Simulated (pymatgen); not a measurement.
# SiO₂: X-ray and neutron lines compared

SiO₂, cubic, space group Im3̄m (No. 229); a = 8.939 Å (computed by DFT). Both patterns were computed from this one structure by kinematic theory, for Cu Kα radiation (1.5418 Å) and neutrons of 1.594 Å (nuclear scattering alone). The axis d doesn’t depend on the wavelength, so lines of the same planes stand at the same place.

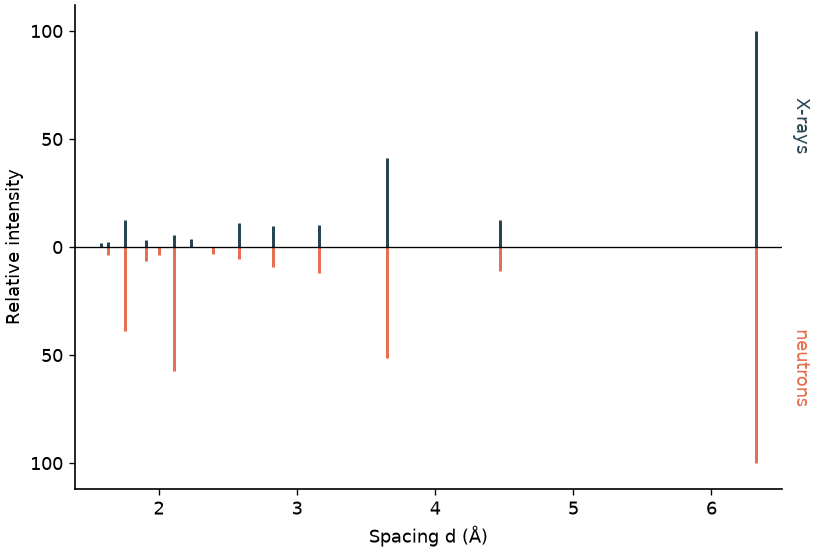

(110), at d = 6.321 Å, is the strongest line with both in the range shown. (330) goes from 6 % with X-rays to 57 % with neutrons. X-rays scatter from electrons, so Si with 14 of them outweighs O with 8, and the atoms' scattering falls off towards small d. Neutrons scatter from nuclei, without such a fall-off, and with scattering lengths that have nothing to do with the number of electrons: 4.1 fm for Si and 5.8 fm for O. The X-ray pattern was computed with the atoms at rest, the neutron pattern with B factors of 0.6 to 1.0 Å². Both patterns are scaled to their strongest line in the range shown; lines under about 2 % are missing. This is not the usual form of SiO₂, which has the space group P3₁21.

Measured cost of the runs behind these results (pymatgen, SiO2), all on 1 thread of Arm Neoverse N1, shared host:

| run | wall time |
| --- | --- |
| X-ray powder pattern | 2.7 s |
| neutron powder pattern | 2.5 s |
